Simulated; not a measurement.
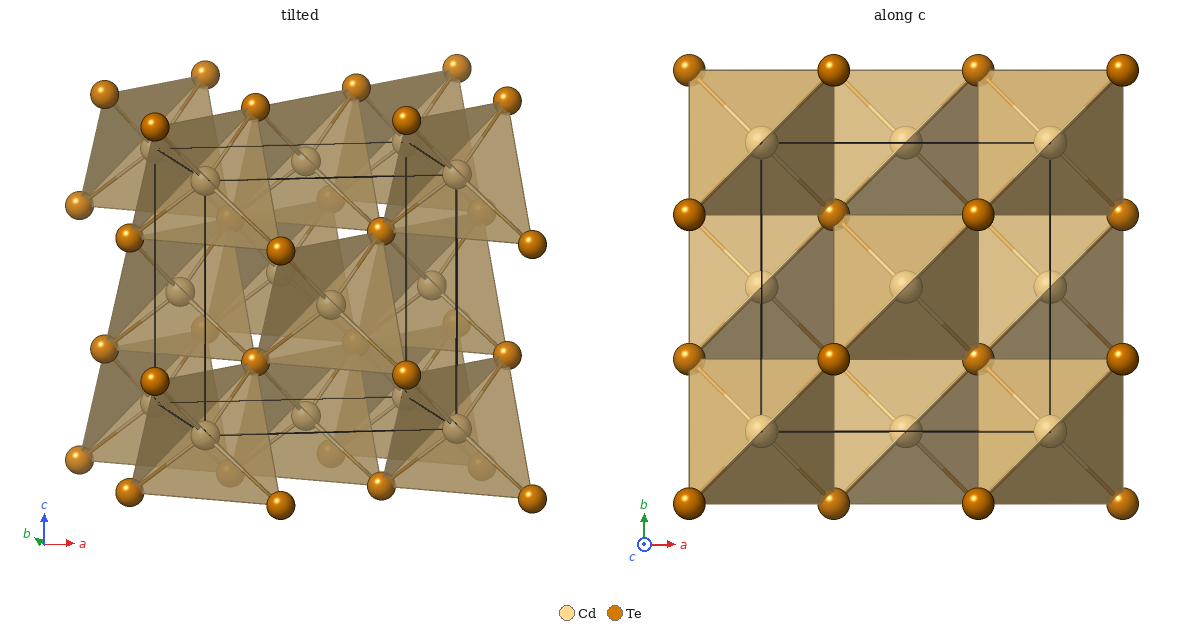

An orthographic polyhedral view of the structure, slightly off an axis and along the c axis. The edges of the conventional unit cell are marked. Some atoms of the next cells are drawn as well.

Describe the arrangement of the atoms.

Composition: CdTe. The lattice is face-centred cubic and the space group F-43m (No. 216). Prototype: zinc blende (sphalerite type). Counting shared atoms by their share gives 4 Cd, 4 Te, or 8 atoms. The polyhedra are CdTe4 tetrahedra; they share corners. Each Cd atom is coordinated by four Te in a tetrahedral arrangement. Te is coordinated by four Cd in a tetrahedral arrangement. The bonds build a three-dimensional framework.

Origin of the cell: a structure listed in the Materials Project. Earlier steps of the study may have refined or changed the cell and positions. A calculation with the program used it as input.

Time and hardware: the PBE phonon run behind this took 20 s on 8 threads of Intel Xeon Platinum 8259CL (Skylake/Cascade Lake), with a peak memory of 0.98 GiB. The host was shared, and the program was a development build.
